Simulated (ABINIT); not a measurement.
# The band structure of CaO

Lime (CaO), cubic, space group Fm3̄m (No. 225); a = 4.813 Å. The plot shows bands calculated in ABINIT with the PBE functional (a plane-wave cutoff of 980 eV). Dots are the computed points. Zero is the top of the valence band.

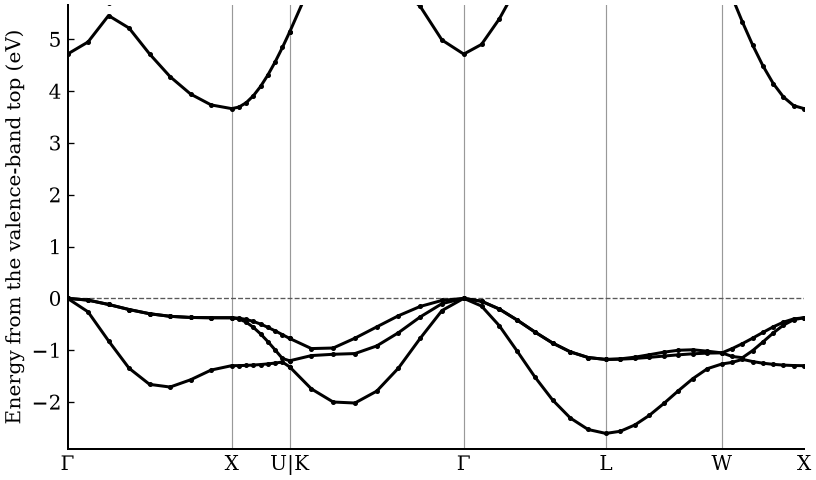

**Where on the path does the valence band peak?** At Γ.

**Where does the lowest empty state lie?** At X.

**Is the gap on this path direct, and how large is it?** Indirect, 3.66 eV; the smallest vertical gap is 4.04 eV.

PBE as a rule gives too small a gap, so the measured one is probably larger.

Wall times in the study that this comes from, which may hold more runs than are used here (ABINIT, PBE, CaO, 2 atoms, cutoff 36 Ha), all on 8 MPI ranks of Arm Neoverse V2, shared host:

| run | k-mesh | wall time |
| --- | --- | --- |
| SCF | 8×8×8 | 4.9 s |
| bands | – | 4.3 s |

Each time is that of one step. Some steps read the files of earlier runs, which need not all be listed here.
